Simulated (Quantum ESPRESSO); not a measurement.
## GaN: band edges against volume

How do the gap and the masses of GaN follow its volume? The cell was relaxed beforehand at this level; its volume lies 2.9 % over that of the starting entry.

Main program and level: Quantum ESPRESSO 7.5; DFT PBE, scalar-relativistic, plane waves, PseudoDojo norm-conserving pseudopotentials, table sr-pbe-0.4.1-standard.

**1. Starting point**

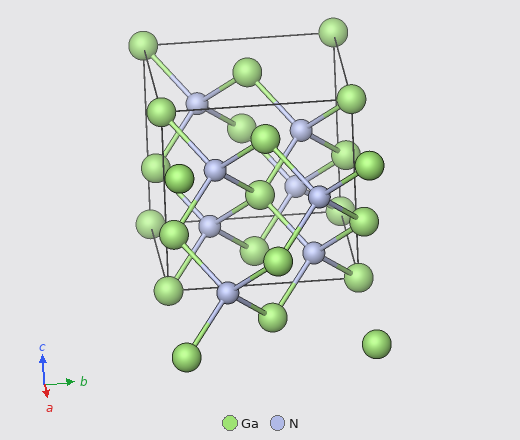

The cell as given, slightly off an axis (gallium green, nitrogen light blue). 2×1×1 cells are drawn. This picture shows the conventional cell, with its axes. Bonds to atoms that aren't drawn are left out. Some periodic images of atoms are drawn too.

**2. Ground state**

The ground state of the cell from which the strained cells are made.

scf.in

```
&control
   calculation = 'scf'
   prefix = 'x'
   outdir = './tmp'
   pseudo_dir = './pseudo'
   tprnfor = .true.
   tstress = .true.
/
&system
   ibrav = 0
   nat = 2
   ntyp = 2
   ecutwfc = 84.0
   occupations = 'fixed'
   nbnd = 11
/
&electrons
   conv_thr = 1.0d-12
   mixing_beta = 0.7
   electron_maxstep = 100
/
ATOMIC_SPECIES
 Ga     69.7230  Ga.upf
 N      14.0070  N.upf
CELL_PARAMETERS angstrom
     0.000000000    2.274735480    2.274735480
     2.274735480    0.000000000    2.274735480
     2.274735480    2.274735480    0.000000000
ATOMIC_POSITIONS crystal
 Ga     0.000000000   0.000000000   0.000000000
 N      0.250000000   0.250000000   0.250000000
K_POINTS automatic
 8 8 8 0 0 0
```

Launch:

```console
> OMP_NUM_THREADS=1 mpirun -n 4 pw.x -nk 4 -in scf.in > scf.out
```

Output:

```text
Program PWSCF v.7.5

     This program is part of the open-source Quantum ESPRESSO suite
     for quantum simulation of materials; please cite
         "P. Giannozzi et al., J. Phys.:Condens. Matter 21 395502 (2009);
         "P. Giannozzi et al., J. Phys.:Condens. Matter 29 465901 (2017);
         "P. Giannozzi et al., J. Chem. Phys. 152 154105 (2020);
     in publications or presentations arising from this work. More details at

     Message from routine setup:
[...]
Total force =     0.000000     Total SCF correction =     0.000000

     Computing stress (Cartesian axis) and pressure

          total   stress  (Ry/bohr**3)                   (kbar)     P=        0.15
   0.00000099  -0.00000000  -0.00000000            0.15       -0.00       -0.00
  -0.00000000   0.00000099  -0.00000000           -0.00        0.15       -0.00
  -0.00000000  -0.00000000   0.00000099           -0.00       -0.00        0.15

     Writing all to output data dir ./tmp/x.save/ :
     XML data file, charge density, pseudopotentials, collected wavefunctions

   JOB DONE.
[key lines of the parts left out:]
!    total energy              =    -173.76054959 Ry
convergence has been achieved in  16 iterations
```

The job ended after 4.7 s (4 MPI ranks of Arm Neoverse V2, shared host; peak memory 0.08 GiB; 18 s of CPU time).

This step gave:

| Item | Value |
| --- | --- |
| free energy | -2364.1327 eV |
| energy per atom | -1182.0664 eV |
| volume per atom | 11.77 Å³ |
| pressure | 0.015 GPa |
| gap on the ground-state mesh | 1.575 eV |

At this level the gap is 1.57 eV on the k-mesh of the self-consistent run, which can miss the band edges.

**3. Cell, V/V0 = 1**

The unstrained member of the series.

Changes to scf.in since step 2:

```diff
@@ -13,7 +13,8 @@
    ecutwfc = 84.0
-   occupations = 'fixed'
-   nbnd = 11
+   occupations = 'smearing'
+   smearing = 'gaussian'
+   degauss = 0.001
 /
 &electrons
-   conv_thr = 1.0d-12
+   conv_thr = 1.0d-10
    mixing_beta = 0.7
```

Output:

```text
[banner, memory and clock lines left out]
Program PWSCF v.7.5

     Message from routine setup:
     using ibrav=0 with symmetry is DISCOURAGED, use correct ibrav instead

     G-vector sticks info

     bravais-lattice index     =            0
     lattice parameter (alat)  =       6.0792  a.u.
     unit-cell volume          =     158.8617 (a.u.)^3
     number of atoms/cell      =            2
     number of atomic types    =            2
[...]
Total force =     0.000000     Total SCF correction =     0.000000

     Computing stress (Cartesian axis) and pressure

          total   stress  (Ry/bohr**3)                   (kbar)     P=        0.15
   0.00000101  -0.00000000  -0.00000000            0.15       -0.00       -0.00
  -0.00000000   0.00000101  -0.00000000           -0.00        0.15       -0.00
  -0.00000000  -0.00000000   0.00000101           -0.00       -0.00        0.15

     XML data file, charge density, pseudopotentials, collected wavefunctions
[key lines of the parts left out:]
!    total energy              =    -173.76054959 Ry
the Fermi energy is    10.9899 ev
convergence has been achieved in  12 iterations
```

Wall time 4.1 s (4 MPI ranks); peak memory 0.08 GiB; 16 s of CPU time.

The pressure is 0.01 GPa.

The run ends at a pressure of 0.01 GPa.

**4. Band edges, V/V0 = 1**

The curvature is taken from levels at small steps around each extremum, in 13 directions and at two step lengths.

bands.in

```
&control
  verbosity = 'high'
   calculation = 'bands'
   prefix = 'x'
   outdir = './tmp'
   pseudo_dir = './pseudo'
/
&system
  nbnd = 17
   ibrav = 0
   nat = 2
   ntyp = 2
   ecutwfc = 84.0
   occupations = 'smearing'
   smearing = 'gaussian'
   degauss = 0.001
/
&electrons
  diago_full_acc = .true.
  diago_thr_init = 1.0d-9
   conv_thr = 1.0d-10
   mixing_beta = 0.7
   electron_maxstep = 100
/
ATOMIC_SPECIES
 Ga     69.7230  Ga.upf
 N      14.0070  N.upf
CELL_PARAMETERS angstrom
     0.000000000    2.274735480    2.274735480
     2.274735480    0.000000000    2.274735480
     2.274735480    2.274735480    0.000000000
ATOMIC_POSITIONS crystal
 Ga     0.000000000   0.000000000   0.000000000
 N      0.250000000   0.250000000   0.250000000
K_POINTS crystal
 106
   0.000000000  0.000000000  0.000000000 1
   0.000000000  0.002896283  0.002896283 1
   0.002896283  0.000000000  0.002896283 1
   0.002896283  0.002896283  0.000000000 1
   0.002047981  0.002047981  0.004095963 1
  -0.002047981  0.002047981  0.000000000 1
   0.002047981  0.004095963  0.002047981 1
  -0.002047981  0.000000000  0.002047981 1
      [... 98 more points cut here ...]
```

Launch:

```console
> OMP_NUM_THREADS=1 mpirun -n 4 pw.x -nk 4 -in bands.in > bands.out
```

Output:

```text
[banner, memory and clock lines left out]
Program PWSCF v.7.5

     Atomic positions and unit cell read from directory:
     ./tmp/x.save/

     Message from routine setup:
     using ibrav=0 with symmetry is DISCOURAGED, use correct ibrav instead

     G-vector sticks info

     bravais-lattice index     =            0
     lattice parameter (alat)  =       6.0792  a.u.
     unit-cell volume          =     158.8617 (a.u.)^3
     number of atoms/cell      =            2
     number of atomic types    =            2
     number of electrons       =        18.00
[...]
k = 0.0041-0.0000 0.0000 (  2085 PWs)   bands (ev):

    -5.5279  -3.3958  -3.3958  -3.3958  -3.1161  -3.1160  10.1424  10.1438
[...]
28.7716

          k =-0.0000 0.0041 0.0000 (  2085 PWs)   bands (ev):

[...]
28.7716

          k = 0.0000-0.0000 0.0041 (  2085 PWs)   bands (ev):

[...]
28.7716

     [... levels at further points cut ...]
          k = 0.0089-0.0089-0.0089 (  2085 PWs)   bands (ev):

    -5.5264  -3.3956  -3.3956  -3.3952  -3.1161  -3.1161  10.1170  10.1424
    10.1424  11.7424  20.3089  20.3213  20.3213  27.3906  28.7090  28.7090
    28.7562

     XML data file, pseudopotentials, collected wavefunctions
```

Wall time 7.6 s (4 MPI ranks); peak memory 0.09 GiB; 30 s of CPU time.

Principal masses from central differences at 0.008 and 0.03 1/Å; none where several bands meet, where no mass tensor could be fitted or where the gap at the point is too small for a parabola; 0.04 and 0.08 1/Å away from Γ, extrapolated to zero step, since the plane-wave count jumps with k. Band extrema:

| band | point | k1 | k2 | k3 | valleys in the zone | degeneracy | E - E_VBM (eV) | direct gap there (eV) | m1 (m_e) | m2 (m_e) | m3 (m_e) | DOS mass of one valley (m_e) | conductivity mass (m_e) | non-parabolicity (1/eV) |
| --- | --- | --- | --- | --- | --- | --- | --- | --- | --- | --- | --- | --- | --- | --- |
| conduction | Γ | 0 | 0 | 0 | 1 | 1 | 1.575 | 1.575 | 0.144 | 0.144 | 0.144 | 0.144 | 0.144 | - |
| valence | Γ | 0 | 0 | 0 | 1 | 3 | 0 | 1.575 | - | - | - | - | - | - |

The gap is 1.575 eV. Spin–orbit coupling, left out, would remix the top valence bands.

**5. Cell, V/V0 = 0.98**

The volume is imposed; shape and ions relax where symmetry leaves them free.

The cell differs from the one that the last finished run ended in (a 3.217 → 3.195 Å, b 3.217 → 3.195 Å, c 3.217 → 3.195 Å).

Changes to scf.in since step 3:

```diff
@@ -26,5 +26,5 @@
 CELL_PARAMETERS angstrom
-     0.000000000    2.274735480    2.274735480
-     2.274735480    0.000000000    2.274735480
-     2.274735480    2.274735480    0.000000000
+     0.000000000    2.259468339    2.259468339
+     2.259468339    0.000000000    2.259468339
+     2.259468339    2.259468339    0.000000000
 ATOMIC_POSITIONS crystal
```

Launch:

```console
> OMP_NUM_THREADS=1 mpirun -n 4 pw.x -nk 4 -in scf.in > scf.out
```

Output:

```text
[banner, memory and clock lines left out]
Program PWSCF v.7.5

     Message from routine setup:
     using ibrav=0 with symmetry is DISCOURAGED, use correct ibrav instead

     G-vector sticks info

     bravais-lattice index     =            0
     lattice parameter (alat)  =       6.0384  a.u.
     unit-cell volume          =     155.6845 (a.u.)^3
     number of atoms/cell      =            2
     number of atomic types    =            2
[...]
Total force =     0.000000     Total SCF correction =     0.000000

     Computing stress (Cartesian axis) and pressure

          total   stress  (Ry/bohr**3)                   (kbar)     P=       36.57
   0.00024859   0.00000000   0.00000000           36.57        0.00        0.00
   0.00000000   0.00024859   0.00000000            0.00       36.57        0.00
   0.00000000   0.00000000   0.00024859            0.00        0.00       36.57

     XML data file, charge density, pseudopotentials, collected wavefunctions
[key lines of the parts left out:]
!    total energy              =    -173.76015698 Ry
the Fermi energy is    11.3556 ev
convergence has been achieved in  11 iterations
```

It took 3.9 s on 4 MPI ranks; peak memory 0.19 GiB.

The pressure is 3.66 GPa.

The run ends at a pressure of 3.66 GPa.

**6. Band edges, V/V0 = 0.98**

bands.in

```
&control
  verbosity = 'high'
   calculation = 'bands'
   prefix = 'x'
   outdir = './tmp'
   pseudo_dir = './pseudo'
/
&system
  nbnd = 17
   ibrav = 0
   nat = 2
   ntyp = 2
   ecutwfc = 84.0
   occupations = 'smearing'
   smearing = 'gaussian'
   degauss = 0.001
/
&electrons
  diago_full_acc = .true.
  diago_thr_init = 1.0d-9
   conv_thr = 1.0d-10
   mixing_beta = 0.7
   electron_maxstep = 100
/
ATOMIC_SPECIES
 Ga     69.7230  Ga.upf
 N      14.0070  N.upf
CELL_PARAMETERS angstrom
     0.000000000    2.259468339    2.259468339
     2.259468339    0.000000000    2.259468339
     2.259468339    2.259468339    0.000000000
ATOMIC_POSITIONS crystal
 Ga     0.000000000   0.000000000   0.000000000
 N      0.250000000   0.250000000   0.250000000
K_POINTS crystal
 106
   0.000000000  0.000000000  0.000000000 1
   0.000000000  0.002876844  0.002876844 1
   0.002876844  0.000000000  0.002876844 1
   0.002876844  0.002876844  0.000000000 1
   0.002034236  0.002034236  0.004068472 1
  -0.002034236  0.002034236  0.000000000 1
   0.002034236  0.004068472  0.002034236 1
  -0.002034236  0.000000000  0.002034236 1
      [... 98 more points cut here ...]
```

Launch:

```console
> OMP_NUM_THREADS=1 mpirun -n 4 pw.x -nk 4 -in bands.in > bands.out
```

Output:

```text
[banner, memory and clock lines left out]
Program PWSCF v.7.5

     Atomic positions and unit cell read from directory:
     ./tmp/x.save/

     Message from routine setup:
     using ibrav=0 with symmetry is DISCOURAGED, use correct ibrav instead

     G-vector sticks info

     bravais-lattice index     =            0
     lattice parameter (alat)  =       6.0384  a.u.
     unit-cell volume          =     155.6845 (a.u.)^3
     number of atoms/cell      =            2
     number of atomic types    =            2
     number of electrons       =        18.00
[...]
k = 0.0041 0.0000-0.0000 (  2085 PWs)   bands (ev):

    -5.3757  -3.0947  -3.0947  -3.0947  -2.7960  -2.7960  10.4617  10.4630
[...]
29.2434

          k = 0.0000 0.0041-0.0000 (  2085 PWs)   bands (ev):

[...]
29.2434

          k =-0.0000 0.0000 0.0041 (  2085 PWs)   bands (ev):

[...]
29.2434

     [... levels at further points cut ...]
          k = 0.0088-0.0088-0.0088 (  2049 PWs)   bands (ev):

    -5.3741  -3.0945  -3.0945  -3.0941  -2.7960  -2.7960  10.4376  10.4616
    10.4616  12.1918  20.7578  20.7701  20.7701  27.9820  29.1814  29.1814
    29.2294

     XML data file, pseudopotentials, collected wavefunctions
```

Wall time 7.5 s (4 MPI ranks); peak memory 0.19 GiB; 30 s of CPU time.

Principal masses from central differences at 0.008 and 0.03 1/Å; none where several bands meet, where no mass tensor could be fitted or where the gap at the point is too small for a parabola; 0.04 and 0.08 1/Å away from Γ, extrapolated to zero step, since the plane-wave count jumps with k. Band extrema:

| band | point | k1 | k2 | k3 | valleys in the zone | degeneracy | E - E_VBM (eV) | direct gap there (eV) | m1 (m_e) | m2 (m_e) | m3 (m_e) | DOS mass of one valley (m_e) | conductivity mass (m_e) | non-parabolicity (1/eV) |
| --- | --- | --- | --- | --- | --- | --- | --- | --- | --- | --- | --- | --- | --- | --- |
| conduction | Γ | 0 | 0 | 0 | 1 | 1 | 1.707 | 1.707 | 0.154 | 0.154 | 0.154 | 0.154 | 0.154 | - |
| valence | Γ | 0 | 0 | 0 | 1 | 3 | 0 | 1.707 | - | - | - | - | - | - |

The gap is 1.707 eV, +132 meV against the first member of the series.

**7. Cell, V/V0 = 1.02**

The cell differs from the one that the last finished run ended in (a 3.195 → 3.238 Å, b 3.195 → 3.238 Å, c 3.195 → 3.238 Å).

Changes to scf.in since step 5:

```diff
@@ -26,5 +26,5 @@
 CELL_PARAMETERS angstrom
-     0.000000000    2.259468339    2.259468339
-     2.259468339    0.000000000    2.259468339
-     2.259468339    2.259468339    0.000000000
+     0.000000000    2.289800392    2.289800392
+     2.289800392    0.000000000    2.289800392
+     2.289800392    2.289800392    0.000000000
 ATOMIC_POSITIONS crystal
```

Launch:

```console
> OMP_NUM_THREADS=1 mpirun -n 4 pw.x -nk 4 -in scf.in > scf.out
```

Output:

```text
[banner, memory and clock lines left out]
Program PWSCF v.7.5

     Message from routine setup:
     using ibrav=0 with symmetry is DISCOURAGED, use correct ibrav instead

     G-vector sticks info

     bravais-lattice index     =            0
     lattice parameter (alat)  =       6.1194  a.u.
     unit-cell volume          =     162.0390 (a.u.)^3
     number of atoms/cell      =            2
     number of atomic types    =            2
[...]
Total force =     0.000000     Total SCF correction =     0.000000

     Computing stress (Cartesian axis) and pressure

          total   stress  (Ry/bohr**3)                   (kbar)     P=      -32.57
  -0.00022138  -0.00000000  -0.00000000          -32.57       -0.00       -0.00
  -0.00000000  -0.00022138   0.00000000           -0.00      -32.57        0.00
  -0.00000000  -0.00000000  -0.00022138           -0.00       -0.00      -32.57

     XML data file, charge density, pseudopotentials, collected wavefunctions
[key lines of the parts left out:]
!    total energy              =    -173.76019662 Ry
the Fermi energy is    10.6372 ev
convergence has been achieved in  11 iterations
```

It took 3.9 s on 4 MPI ranks; peak memory 0.19 GiB; 15 s of CPU time.

The pressure is -3.26 GPa.

The run ends at a pressure of -3.26 GPa.

**8. Band edges, V/V0 = 1.02**

bands.in

```
&control
  verbosity = 'high'
   calculation = 'bands'
   prefix = 'x'
   outdir = './tmp'
   pseudo_dir = './pseudo'
/
&system
  nbnd = 17
   ibrav = 0
   nat = 2
   ntyp = 2
   ecutwfc = 84.0
   occupations = 'smearing'
   smearing = 'gaussian'
   degauss = 0.001
/
&electrons
  diago_full_acc = .true.
  diago_thr_init = 1.0d-9
   conv_thr = 1.0d-10
   mixing_beta = 0.7
   electron_maxstep = 100
/
ATOMIC_SPECIES
 Ga     69.7230  Ga.upf
 N      14.0070  N.upf
CELL_PARAMETERS angstrom
     0.000000000    2.289800392    2.289800392
     2.289800392    0.000000000    2.289800392
     2.289800392    2.289800392    0.000000000
ATOMIC_POSITIONS crystal
 Ga     0.000000000   0.000000000   0.000000000
 N      0.250000000   0.250000000   0.250000000
K_POINTS crystal
 106
   0.000000000  0.000000000  0.000000000 1
   0.000000000  0.002915464  0.002915464 1
   0.002915464  0.000000000  0.002915464 1
   0.002915464  0.002915464  0.000000000 1
   0.002061545  0.002061545  0.004123089 1
  -0.002061545  0.002061545  0.000000000 1
   0.002061545  0.004123089  0.002061545 1
  -0.002061545  0.000000000  0.002061545 1
      [... 98 more points cut here ...]
```

Launch:

```console
> OMP_NUM_THREADS=1 mpirun -n 4 pw.x -nk 4 -in bands.in > bands.out
```

Output:

```text
[banner, memory and clock lines left out]
Program PWSCF v.7.5

     Atomic positions and unit cell read from directory:
     ./tmp/x.save/

     Message from routine setup:
     using ibrav=0 with symmetry is DISCOURAGED, use correct ibrav instead

     G-vector sticks info

     bravais-lattice index     =            0
     lattice parameter (alat)  =       6.1194  a.u.
     unit-cell volume          =     162.0390 (a.u.)^3
     number of atoms/cell      =            2
     number of atomic types    =            2
     number of electrons       =        18.00
[...]
k = 0.0041 0.0000-0.0000 (  2085 PWs)   bands (ev):

    -5.6747  -3.6878  -3.6878  -3.6878  -3.4257  -3.4257   9.8361   9.8376
[...]
28.3164

          k = 0.0000 0.0041-0.0000 (  2085 PWs)   bands (ev):

[...]
28.3164

          k =-0.0000 0.0000 0.0041 (  2085 PWs)   bands (ev):

[...]
28.3164

     [... levels at further points cut ...]
          k = 0.0089-0.0089-0.0089 (  2085 PWs)   bands (ev):

    -5.6732  -3.6876  -3.6876  -3.6872  -3.4257  -3.4257   9.8092   9.8362
     9.8362  11.3090  19.8762  19.8886  19.8886  26.8181  28.2533  28.2533
    28.2998

     XML data file, pseudopotentials, collected wavefunctions
```

Elapsed: 7.7 s, on 4 MPI ranks; peak memory 0.19 GiB; 31 s of CPU time.

Principal masses from central differences at 0.008 and 0.03 1/Å; none where several bands meet, where no mass tensor could be fitted or where the gap at the point is too small for a parabola; 0.04 and 0.08 1/Å away from Γ, extrapolated to zero step, since the plane-wave count jumps with k. Band extrema:

| band | point | k1 | k2 | k3 | valleys in the zone | degeneracy | E - E_VBM (eV) | direct gap there (eV) | m1 (m_e) | m2 (m_e) | m3 (m_e) | DOS mass of one valley (m_e) | conductivity mass (m_e) | non-parabolicity (1/eV) |
| --- | --- | --- | --- | --- | --- | --- | --- | --- | --- | --- | --- | --- | --- | --- |
| conduction | Γ | 0 | 0 | 0 | 1 | 1 | 1.446 | 1.446 | 0.134 | 0.134 | 0.134 | 0.134 | 0.134 | - |
| valence | Γ | 0 | 0 | 0 | 1 | 3 | 0 | 1.446 | - | - | - | - | - | - |

The gap is 1.446 eV, -129 meV against the first member of the series.

**9. Cell, V/V0 = 0.96**

The cell differs from the one that the last finished run ended in (a 3.238 → 3.173 Å, b 3.238 → 3.173 Å, c 3.238 → 3.173 Å).

Changes to scf.in since step 7:

```diff
@@ -26,5 +26,5 @@
 CELL_PARAMETERS angstrom
-     0.000000000    2.289800392    2.289800392
-     2.289800392    0.000000000    2.289800392
-     2.289800392    2.289800392    0.000000000
+     0.000000000    2.243992043    2.243992043
+     2.243992043    0.000000000    2.243992043
+     2.243992043    2.243992043    0.000000000
 ATOMIC_POSITIONS crystal
```

Launch:

```console
> OMP_NUM_THREADS=1 mpirun -n 4 pw.x -nk 4 -in scf.in > scf.out
```

Output:

```text
[banner, memory and clock lines left out]
Program PWSCF v.7.5

     Message from routine setup:
     using ibrav=0 with symmetry is DISCOURAGED, use correct ibrav instead

     G-vector sticks info

     bravais-lattice index     =            0
     lattice parameter (alat)  =       5.9970  a.u.
     unit-cell volume          =     152.5073 (a.u.)^3
     number of atoms/cell      =            2
     number of atomic types    =            2
[...]
Total force =     0.000000     Total SCF correction =     0.000000

     Computing stress (Cartesian axis) and pressure

          total   stress  (Ry/bohr**3)                   (kbar)     P=       77.20
   0.00052477  -0.00000000   0.00000000           77.20       -0.00        0.00
  -0.00000000   0.00052477   0.00000000           -0.00       77.20        0.00
   0.00000000   0.00000000   0.00052477            0.00        0.00       77.20

     XML data file, charge density, pseudopotentials, collected wavefunctions
[key lines of the parts left out:]
!    total energy              =    -173.75893294 Ry
the Fermi energy is    11.7352 ev
convergence has been achieved in  12 iterations
```

Run time: 4.1 s. Hardware: 4 MPI ranks; peak memory 0.19 GiB.

The pressure is 7.72 GPa.

The run ends at a pressure of 7.72 GPa.

(Continued in part 2 of 3.)

[Launcher and loader lines and one remark on files are left out of these logs.]

[Logs are printed without paths, hosts, clocks, repeated set-up lines and the standing remarks that a program may print on its own settings, such as how far it seeks lower states.]

[Hosts, paths, dates, database ids (printed as entryN), source tags and the programs' standing remarks are cut or masked in the printed files.]
